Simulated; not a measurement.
# V_N (site 1) (0) in a 126-atom cell of Si3N4 (P6_3/m)

Aim: the structure, spin and electronic states of V_N (site 1) in Si3N4 (P6_3/m) with charge 0. The model is a cell of 126 host atoms with 1 N taken out.

Calculated with an electronic-structure code; plane-wave PAW DFT, PBEsol; relaxation and single points of a defect supercell.

**1. Set-up**

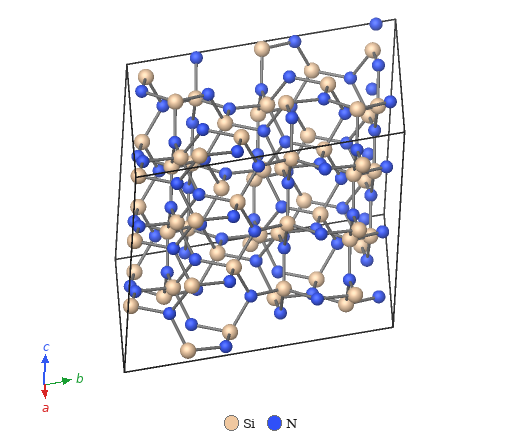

Start, viewed slightly off an axis; silicon light orange, nitrogen blue. Bonds to atoms that aren't drawn are left out. Some periodic images of atoms are drawn too.

The cell holds 125 atoms: 54 Si and 71 N. Its edges and angles: a = 13.206 Å, b = 13.206 Å, c = 8.731 Å, α = 90.0°, β = 90.0°, γ = 120.0°. It derives from Si3N4 (space group P6_3/m). Nearest the centre at fractional (0.576, 0.453, 0.583): Si100 at 1.74 Å, Si59 at 1.74 Å, Si56 at 1.74 Å, N62 at 2.78 Å, N122 at 2.82 Å, N81 at 2.82 Å, N115 at 2.82 Å, N74 at 2.82 Å.

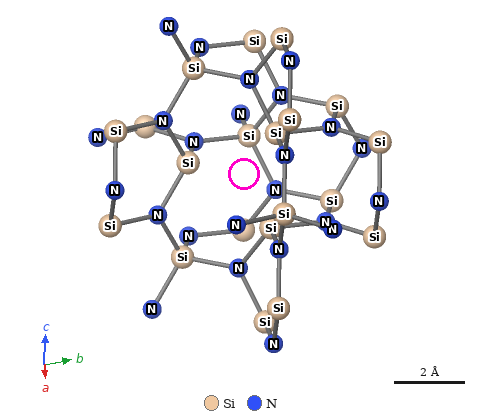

The atoms within 5 Å of the centre. A ring marks the centre wherever it is empty.

Known beforehand: the electronic dielectric constant, (4.29, 4.29, 4.37), and the static one, (8.29, 8.29, 8.25), from a response run on this crystal (DFPT, PBEsol) at that run's own cell.

The cell's shortest repeat is 8.7 Å.

The total moment is held at 1 μB.

**2. Relaxation, PBEsol**

Each atom starts 0.05 Å or so off its site in a random direction: a symmetric start keeps its symmetry, and would miss off-centre moves and Jahn–Teller distortions. Forces are taken at one point at (¼, ¼, ¼). The electron count is odd, so at least one spin is unpaired; this run locks the moment at 1 μB.

Contents of q0_M1.relax/input.yaml:

```yaml
crystal:
  lattice:
    - [11.43668588, 6.60297367, 0.0]
    - [-11.43668588, 6.60297367, 0.0]
    - [0.0, 0.0, 8.73076733]
  atoms:
    - { symbol: Si, position: [0.01950046, 0.80655545, 0.25] }
    - { symbol: Si, position: [0.3528338, 0.47322211, 0.25] }
    - { symbol: Si, position: [0.68616713, 0.13988878, 0.25] }
    - { symbol: Si, position: [0.21294502, 0.01950046, 0.08333333] }
    - { symbol: Si, position: [0.54627835, 0.68616713, 0.08333333] }
    - { symbol: Si, position: [0.87961168, 0.3528338, 0.08333333] }
    - { symbol: Si, position: [0.13988878, 0.45372165, 0.08333333] }
    - { symbol: Si, position: [0.47322211, 0.12038832, 0.08333333] }
    - { symbol: Si, position: [0.80655545, 0.78705498, 0.08333333] }
    - { symbol: Si, position: [0.19344455, 0.21294502, 0.25] }
    - { symbol: Si, position: [0.52677789, 0.87961168, 0.25] }
    - { symbol: Si, position: [0.86011122, 0.54627835, 0.25] }
    - { symbol: Si, position: [0.12038832, 0.6471662, 0.25] }
    - { symbol: Si, position: [0.45372165, 0.31383287, 0.25] }
    - { symbol: Si, position: [0.78705498, 0.98049954, 0.25] }
    - { symbol: Si, position: [0.31383287, 0.86011122, 0.08333333] }
    - { symbol: Si, position: [0.6471662, 0.52677789, 0.08333333] }
    - { symbol: Si, position: [0.98049954, 0.19344455, 0.08333333] }
    - { symbol: "N", position: [0.0, 0.66666667, 0.25] }
    - { symbol: "N", position: [0.33333333, 0.33333333, 0.25] }
    - { symbol: "N", position: [0.66666667, 0.0, 0.25] }
    - { symbol: "N", position: [0.0, 0.33333333, 0.08333333] }
    - { symbol: "N", position: [0.33333333, 0.0, 0.08333333] }
    - { symbol: "N", position: [0.66666667, 0.66666667, 0.08333333] }
    - { symbol: "N", position: [0.21345843, 0.45653274, 0.25] }
    - { symbol: "N", position: [0.54679176, 0.12319941, 0.25] }
    - { symbol: "N", position: [0.8801251, 0.78986608, 0.25] }
    - { symbol: "N", position: [0.09025902, 0.8801251, 0.08333333] }
    - { symbol: "N", position: [0.42359235, 0.54679176, 0.08333333] }
    - { symbol: "N", position: [0.75692569, 0.21345843, 0.08333333] }
    - { symbol: "N", position: [0.12319941, 0.57640765, 0.08333333] }
    - { symbol: "N", position: [0.45653274, 0.24307431, 0.08333333] }
    - { symbol: "N", position: [0.78986608, 0.90974098, 0.08333333] }
    - { symbol: "N", position: [0.21013392, 0.09025902, 0.25] }
    - { symbol: "N", position: [0.54346726, 0.75692569, 0.25] }
    - { symbol: "N", position: [0.87680059, 0.42359235, 0.25] }
    - { symbol: "N", position: [0.1198749, 0.21013392, 0.08333333] }
    - { symbol: "N", position: [0.45320824, 0.87680059, 0.08333333] }
    - { symbol: "N", position: [0.78654157, 0.54346726, 0.08333333] }
    - { symbol: "N", position: [0.24307431, 0.78654157, 0.25] }
    - { symbol: "N", position: [0.57640765, 0.45320824, 0.25] }
    - { symbol: "N", position: [0.90974098, 0.1198749, 0.25] }
    - { symbol: Si, position: [0.01950046, 0.80655545, 0.58333333] }
    - { symbol: Si, position: [0.3528338, 0.47322211, 0.58333333] }
    - { symbol: Si, position: [0.68616713, 0.13988878, 0.58333333] }
    - { symbol: Si, position: [0.21294502, 0.01950046, 0.41666667] }
    - { symbol: Si, position: [0.54627835, 0.68616713, 0.41666667] }
    - { symbol: Si, position: [0.87961168, 0.3528338, 0.41666667] }
    - { symbol: Si, position: [0.13988878, 0.45372165, 0.41666667] }
    - { symbol: Si, position: [0.47322211, 0.12038832, 0.41666667] }
    - { symbol: Si, position: [0.80655545, 0.78705498, 0.41666667] }
    - { symbol: Si, position: [0.19344455, 0.21294502, 0.58333333] }
    - { symbol: Si, position: [0.52677789, 0.87961168, 0.58333333] }
    - { symbol: Si, position: [0.86011122, 0.54627835, 0.58333333] }
    - { symbol: Si, position: [0.12038832, 0.6471662, 0.58333333] }
    - { symbol: Si, position: [0.45372165, 0.31383287, 0.58333333] }
    - { symbol: Si, position: [0.78705498, 0.98049954, 0.58333333] }
    - { symbol: Si, position: [0.31383287, 0.86011122, 0.41666667] }
    - { symbol: Si, position: [0.6471662, 0.52677789, 0.41666667] }
    - { symbol: Si, position: [0.98049954, 0.19344455, 0.41666667] }
    - { symbol: "N", position: [0.0, 0.66666667, 0.58333333] }
    - { symbol: "N", position: [0.33333333, 0.33333333, 0.58333333] }
    - { symbol: "N", position: [0.66666667, 0.0, 0.58333333] }
    - { symbol: "N", position: [0.0, 0.33333333, 0.41666667] }
    - { symbol: "N", position: [0.33333333, 0.0, 0.41666667] }
    - { symbol: "N", position: [0.66666667, 0.66666667, 0.41666667] }
    - { symbol: "N", position: [0.21345843, 0.45653274, 0.58333333] }
    - { symbol: "N", position: [0.54679176, 0.12319941, 0.58333333] }
    - { symbol: "N", position: [0.8801251, 0.78986608, 0.58333333] }
    - { symbol: "N", position: [0.09025902, 0.8801251, 0.41666667] }
    - { symbol: "N", position: [0.42359235, 0.54679176, 0.41666667] }
    - { symbol: "N", position: [0.75692569, 0.21345843, 0.41666667] }
    - { symbol: "N", position: [0.12319941, 0.57640765, 0.41666667] }
    - { symbol: "N", position: [0.45653274, 0.24307431, 0.41666667] }
    - { symbol: "N", position: [0.78986608, 0.90974098, 0.41666667] }
    - { symbol: "N", position: [0.21013392, 0.09025902, 0.58333333] }
    - { symbol: "N", position: [0.54346726, 0.75692569, 0.58333333] }
    - { symbol: "N", position: [0.87680059, 0.42359235, 0.58333333] }
    - { symbol: "N", position: [0.1198749, 0.21013392, 0.41666667] }
    - { symbol: "N", position: [0.45320824, 0.87680059, 0.41666667] }
    - { symbol: "N", position: [0.78654157, 0.54346726, 0.41666667] }
    - { symbol: "N", position: [0.24307431, 0.78654157, 0.58333333] }
    - { symbol: "N", position: [0.90974098, 0.1198749, 0.58333333] }
    - { symbol: Si, position: [0.01950046, 0.80655545, 0.91666667] }
    - { symbol: Si, position: [0.3528338, 0.47322211, 0.91666667] }
    - { symbol: Si, position: [0.68616713, 0.13988878, 0.91666667] }
    - { symbol: Si, position: [0.21294502, 0.01950046, 0.75] }
    - { symbol: Si, position: [0.54627835, 0.68616713, 0.75] }
    - { symbol: Si, position: [0.87961168, 0.3528338, 0.75] }
    - { symbol: Si, position: [0.13988878, 0.45372165, 0.75] }
    - { symbol: Si, position: [0.47322211, 0.12038832, 0.75] }
    - { symbol: Si, position: [0.80655545, 0.78705498, 0.75] }
    - { symbol: Si, position: [0.19344455, 0.21294502, 0.91666667] }
    - { symbol: Si, position: [0.52677789, 0.87961168, 0.91666667] }
    - { symbol: Si, position: [0.86011122, 0.54627835, 0.91666667] }
    - { symbol: Si, position: [0.12038832, 0.6471662, 0.91666667] }
    - { symbol: Si, position: [0.45372165, 0.31383287, 0.91666667] }
    - { symbol: Si, position: [0.78705498, 0.98049954, 0.91666667] }
    - { symbol: Si, position: [0.31383287, 0.86011122, 0.75] }
    - { symbol: Si, position: [0.6471662, 0.52677789, 0.75] }
    - { symbol: Si, position: [0.98049954, 0.19344455, 0.75] }
    - { symbol: "N", position: [0.0, 0.66666667, 0.91666667] }
    - { symbol: "N", position: [0.33333333, 0.33333333, 0.91666667] }
    - { symbol: "N", position: [0.66666667, 0.0, 0.91666667] }
    - { symbol: "N", position: [0.0, 0.33333333, 0.75] }
    - { symbol: "N", position: [0.33333333, 0.0, 0.75] }
    - { symbol: "N", position: [0.66666667, 0.66666667, 0.75] }
    - { symbol: "N", position: [0.21345843, 0.45653274, 0.91666667] }
    - { symbol: "N", position: [0.54679176, 0.12319941, 0.91666667] }
    - { symbol: "N", position: [0.8801251, 0.78986608, 0.91666667] }
    - { symbol: "N", position: [0.09025902, 0.8801251, 0.75] }
    - { symbol: "N", position: [0.42359235, 0.54679176, 0.75] }
    - { symbol: "N", position: [0.75692569, 0.21345843, 0.75] }
    - { symbol: "N", position: [0.12319941, 0.57640765, 0.75] }
    - { symbol: "N", position: [0.45653274, 0.24307431, 0.75] }
    - { symbol: "N", position: [0.78986608, 0.90974098, 0.75] }
    - { symbol: "N", position: [0.21013392, 0.09025902, 0.91666667] }
    - { symbol: "N", position: [0.54346726, 0.75692569, 0.91666667] }
    - { symbol: "N", position: [0.87680059, 0.42359235, 0.91666667] }
    - { symbol: "N", position: [0.1198749, 0.21013392, 0.75] }
    - { symbol: "N", position: [0.45320824, 0.87680059, 0.75] }
    - { symbol: "N", position: [0.78654157, 0.54346726, 0.75] }
    - { symbol: "N", position: [0.24307431, 0.78654157, 0.91666667] }
    - { symbol: "N", position: [0.57640765, 0.45320824, 0.91666667] }
    - { symbol: "N", position: [0.90974098, 0.1198749, 0.91666667] }
  host:
    repeats: [1, 1, 3]
    atoms:
      - { symbol: Si, position: [0.01950046, 0.80655545, 0.75] }
      - { symbol: Si, position: [0.3528338, 0.47322211, 0.75] }
      # ... 40 more atoms of the perfect host
basis:
  ecutwfc: 420
  xc_grid: 2
hamiltonian:
  xc: pbesol
  pseudopotentials: { kind: paw, paw: { folder: soft_1 }, xc_functional: pbe }
kpoints:
  mp_grid: { grid: [1, 1, 1], shift: [0.25, 0.25, 0.25] }
magnetization:
  spin_polarized: true
  initial_magnetization: 1
  spin_locking: { lock_magnetization: hard }
scf:
  occupations: { method: fixed }
  max_iter: 80
output:
  forces: true
  charged_corrections:
    epsilon: [4.29, 4.29, 4.37]
    static_epsilon: [8.29, 8.29, 8.25]
    defect_position: [0.576408, 0.453208, 0.583333]
relax:
  f_tol: 0.02
  max_steps: 80
  random_displacement: { amplitude: 0.05, seed: 1795 }
checkpoint:
  write: "../q0_M1.relax.run"
  compress: false
  write_wavefunctions: true
  write_every: 100000
```

Run with:

```console
> dft run input.yaml --threads 8 --pin off --max-ram 22609MiB --backend cpu --events-out ev --progress --plain --runs-dir out
```

Numbers of over 12 decimals in the logs are rounded to 6 here.

Output:

```text
[... repeated set-up lines and file paths are left out, and long positions are rounded to six places ...]
Engine: dft, aarch64-unknown-linux-gnu
Pseudopotentials: kind: paw
Pseudopotential: Si, paw, valence charge 4, recommended cutoff 420 eV (normal), soft_1/Si.paw
Pseudopotential: N, paw, valence charge 5, recommended cutoff 420 eV (normal), soft_1/N.paw
Functional definition: PBEsol
  exchange = pbesol_x
  correlation = pbesol_c
Crystal: 125 atoms, lattice volume = 1318.628 Å³
Basis set: ecut = 420 eV, 25805 PW (Γ), exchange–correlation on 180×180×120 points (8 copies of the dense FFT grid, shifted against one another)
Bands: 411, of which v1, the nominal top of the filled ones, is band 286 counted from 1 (285 counted from 0)
Symmetry: 1 space group operations
k-points: 1
Non-local potential: Si, projectors of the file, l = 0: 2, l = 1: 2, l = 2: 1
Non-local potential: N, projectors of the file, l = 0: 2, l = 1: 2, l = 2: 1
PAW form: soft (Blöchl's): semilocal exchange-correlation on the pseudo side does not see the compensation charge
PAW frozen core: Si, regenerated for the run's functional, and the local potential with it (the file was generated under x = pbe(κ = 0.804, μ = 0.219515), c = pbe(β = 0.066725))
PAW frozen core: N, regenerated for the run's functional, and the local potential with it (the file was generated under x = pbe(κ = 0.804, μ = 0.219515), c = pbe(β = 0.066725))
PAW one-centre angular grid: Si, 110 points (default); XC on 64 Gauss nodes
PAW one-centre angular grid: N, 110 points (default); XC on 64 Gauss nodes
Initial density: superposition of atomic densities (chi_scale 0.1, normalization cell, long waves kept (reshape's long-wave potential 0.21 eV rms))
Starting moments: Σ|m| = 1 μB on 125 of 125 sites
Initial wavefunctions: pseudopotential atomic-orbital guess
Functional: x = pbesol(κ = 0.804, μ = 0.123457), c = pbesol(β = 0.046)
SCF iter   1: F=—  HF=-60669.666126 eV  |F-HF|=—  |Δ(HF+E_count)|=         —  Δρ=7.36e-2 (↑7.32e-2 ↓7.36e-2)  dr2=2.99e2  dr2_m=9.32e-2  M=1.000 μB ∫|m|=1.023 μB  β_m=0.30  ethr=3.10e-3  ⟨swp⟩=6.0  Hψ=3268  notcnv=0  defer=242
preconditioner: auto → Resta (q_TF=auto, 2.373 Å⁻¹)  ε∞=3.6  [insulator: Δε(μ)=0.102 eV  Ē_g=15.283 eV  n_scr=282 (ndim 8)  ℏωp=24.4 eV  f_vac=0.009  ε∞_Penn≈3.6]
spin=Collinear: Resta preconditioning applied to the charge; magnetization (m = ρ↑ − ρ↓) channel mixes plain (no charge-response kernel on spin).
SCF iter   2: F=—  HF=-60597.349459 eV  |F-HF|=—  |Δ(HF+E_count)|=    7.23e1  Δρ=3.75e-2 (↑3.72e-2 ↓3.75e-2)  dr2=7.50e1  dr2_m=3.74e-2  M=1.000 μB ∫|m|=1.017 μB  β_m=0.44  ethr=3.10e-3  ⟨swp⟩=3.0  Hψ=1421  notcnv=0  defer=247
SCF iter   3: F=—  HF=-60576.234763 eV  |F-HF|=—  |Δ(HF+E_count)|=    2.11e1  Δρ=1.40e-2 (↑1.40e-2 ↓1.39e-2)  dr2=5.31e0  dr2_m=1.01e-2  M=1.000 μB ∫|m|=1.065 μB  β_m=0.69  ethr=3.10e-3  ⟨swp⟩=3.0  Hψ=1281  notcnv=0  defer=247
SCF iter   4: F=—  HF=-60575.441009 eV  |F-HF|=—  |Δ(HF+E_count)|=   7.94e-1  Δρ=5.89e-3 (↑5.89e-3 ↓1.90e-3)  dr2=1.13e0  dr2_m=8.11e-2  M=1.000 μB ∫|m|=1.099 μB  β_m=0.56  ethr=9.30e-4  ⟨swp⟩=3.5  Hψ=1061  notcnv=0  defer=247
SCF iter   5: F=—  HF=-60575.347031 eV  |F-HF|=—  |Δ(HF+E_count)|=   9.40e-2  Δρ=1.43e-3 (↑1.43e-3 ↓9.16e-4)  dr2=8.45e-2  dr2_m=3.60e-3  M=1.000 μB ∫|m|=1.039 μB  β_m=0.72  ethr=1.98e-4  ⟨swp⟩=3.0  Hψ=739  notcnv=0  defer=247
SCF iter   6: F=—  HF=-60575.370830 eV  |F-HF|=—  |Δ(HF+E_count)|=   2.38e-2  Δρ=6.86e-4 (↑6.86e-4 ↓5.03e-4)  dr2=2.29e-2  dr2_m=5.67e-4  M=1.000 μB ∫|m|=1.031 μB  β_m=0.76  ethr=1.48e-5  ⟨swp⟩=3.5  Hψ=986  notcnv=0  defer=247
SCF iter   7: F=—  HF=-60575.380745 eV  |F-HF|=—  |Δ(HF+E_count)|=   9.91e-3  Δρ=5.02e-4 (↑5.02e-4 ↓2.49e-4)  dr2=8.61e-3  dr2_m=5.07e-4  M=1.000 μB ∫|m|=1.034 μB  β_m=0.73  ethr=4.01e-6  ⟨swp⟩=3.0  Hψ=1015  notcnv=0  defer=247
[...]
relax step   8: F+E_penalty+E_count = -60580.45022471 eV  Δ(F+E_penalty+E_count) = +4.628e-3 eV  max|allowed force component| = 2.138e-1 eV/Å  Δτ_max = 0.0401 Å  (7 SCF iters, dr2 threshold 4.30e-7 eV, rejected (line search))
relax step   9: F+E_penalty+E_count = -60580.45587739 eV  Δ(F+E_penalty+E_count) = -1.025e-3 eV  max|allowed force component| = 1.782e-2 eV/Å  Δτ_max = 0.0172 Å  (7 SCF iters, accepted)
NSCF: frozen V_eff on 1 k-points
[...]
SCF converged after 7 iterations
Stability checked in part: among states of this total moment the steps that led to this state did not find it unstable. No probe was made; neither looks for a lower state of another moment (fixed_total_moment; see scf.lower_state_search)
Magnetization: 1.0000 μB (286.0000 up, 285.0000 down)
Absolute magnetization: 1.0720 μB (∫|ρ↑−ρ↓|, with the PAW one-centre terms)
Spin contamination: 0.0029 ħ² per cell (⟨S²⟩ above its minimum at these occupations)
Per-site moments (μB) at R_I (Å): [(-3.7812107918584304e-6, 0.716467), (4.317034982825201e-5, 0.714253), (8.468221867160563e-5, 0.715030), [... 122 left out ...]
Free energy (F): -60580.455877 eV
Harris-Foulkes:  -60580.455877 eV  (|F-HF|=1.33e-8)
Internal energy: -60580.455877 eV  (E = F + TS)
E sigma→0 (E₀):  -60580.455877 eV
Fermi energy:    9.559942 (↑ 9.559942, ↓ 7.830087) eV
--- Per-component energies (eV) ---
  E_band       = 460.029089
  E_kinetic    = 11805.698472
  E_local      = -18204.678235  (includes V_loc(G=0)·N_el)
  E_nonlocal   = 3635.472840
  E_hartree    = 6424.640570
  E_xc         = -7310.100284
  E_vxc        = -8050.301702  (∫ρ·V_xc dr)
  E_paw        = -35669.677330  (= ΣΔE_a)
  E_vpaw       = -1575.511812  (= ΣTr[D̂ρ^β])
  E_aug_tail   = 0.063564  (compensation charges beyond the density's cutoff)
  E_ewald      = -21265.574768
  E_core_change = 3.699294  (= ΣΔE_core)
  E_smearing   = -0.000000  (= −TS)
  E_closure    = 0.000000  (closes the sum)
  Σ components = -60580.455877   (vs F -60580.455877, Δ=0.00e0)
--- Forces (eV/Å), atoms counted from 1 ---
  atom   1  Si     0.00098437    -0.00091305     0.00166222
  atom   2  Si    -0.00030498    -0.00221078     0.00270673
  [... 53 atoms left out ...]
  atom  56  Si     0.00230059    -0.00640822     0.00697273
  [... 2 atoms left out ...]
  atom  59  Si    -0.00121509     0.01781827    -0.00914045
  [... 2 atoms left out ...]
  atom  62  N     -0.00484233     0.00121404    -0.00071552
  [... 3 atoms left out ...]
  atom  66  N      0.00454936    -0.00730309     0.00379478
  [... 7 atoms left out ...]
  atom  74  N     -0.00112380    -0.00101717    -0.00571543
  [... 6 atoms left out ...]
  atom  81  N     -0.00487971    -0.00144453     0.00697037
  [... 18 atoms left out ...]
  atom 100  Si    -0.00289372     0.00570225     0.00108632
  [... 6 atoms left out ...]
  atom 107  N      0.00112255     0.00306047    -0.00432872
  [... 7 atoms left out ...]
  atom 115  N     -0.00528968    -0.00097849     0.00120599
  [... 6 atoms left out ...]
  atom 122  N     -0.00194946     0.00153816    -0.00228007
  [... 3 atoms left out ...]
  max |Σ_I F_I| component: 4.90e-5 eV/Å
--- Band table (eV) ---
  k-point 0 ↑: bands = ["-9.8643", "-9.7140", "-9.6596", "-9.2318", [... 403 left out ...] "17.0588", "17.0913", "17.1133", "17.1216"]
  k-point 0 ↓: bands = ["-9.8605", "-9.7127", "-9.6510", "-9.2279", [... 403 left out ...] "17.0676", "17.1019", "17.1254", "17.1312"]
--- Relaxed structure (9 steps of the walk, 7 accepted, 0 SCFs on fresh bases) ---
  F+E_penalty+E_count = -60580.45587739 eV   max|allowed force component| = 1.782e-2 eV/Å
  atoms:
    - { symbol: Si, position: [0.017793, 0.805558, 0.252450] }
    - { symbol: Si, position: [0.352791, 0.472795, 0.249457] }
    [... 53 atoms left out ...]
    - { symbol: Si, position: [0.463728, 0.325029, 0.564743] }
    [... 2 atoms left out ...]
    - { symbol: Si, position: [0.632308, 0.511927, 0.427624] }
    [... 2 atoms left out ...]
    - { symbol: N, position: [0.338315, 0.337368, 0.580599] }
[...]
- { symbol: N, position: [0.661147, 0.658503, 0.424902] }
[...]
- { symbol: N, position: [0.454914, 0.239776, 0.407174] }
[...]
- { symbol: N, position: [0.777628, 0.534895, 0.423674] }
    [... 18 atoms left out ...]
    - { symbol: Si, position: [0.650290, 0.531622, 0.752354] }
    [... 6 atoms left out ...]
    - { symbol: N, position: [0.668132, 0.671025, 0.757122] }
    [... 7 atoms left out ...]
    - { symbol: N, position: [0.468934, 0.255424, 0.736553] }
    [... 6 atoms left out ...]
    - { symbol: N, position: [0.787997, 0.543742, 0.753945] }
    [... 3 atoms left out ...]
```

The job ended after 5 min (8 threads of Arm Neoverse V2, shared host; peak memory 5.5 GiB).

(Continued in part 2 of 2.)

[Logs are printed without paths, hosts, clocks, repeated set-up lines and the standing remarks that a program may print on its own settings, such as how far it seeks lower states.]

[Hosts, paths, dates, database ids (printed as entryN), source tags and the programs' standing remarks are cut or masked in the printed files.]

[A defect's name tells the site on which it was built; relaxed atoms can leave that site.]

[For some hosts the program warned that the k-mesh of the response run may be too coarse for force constants and the static dielectric constant; such warnings are not shown here.]
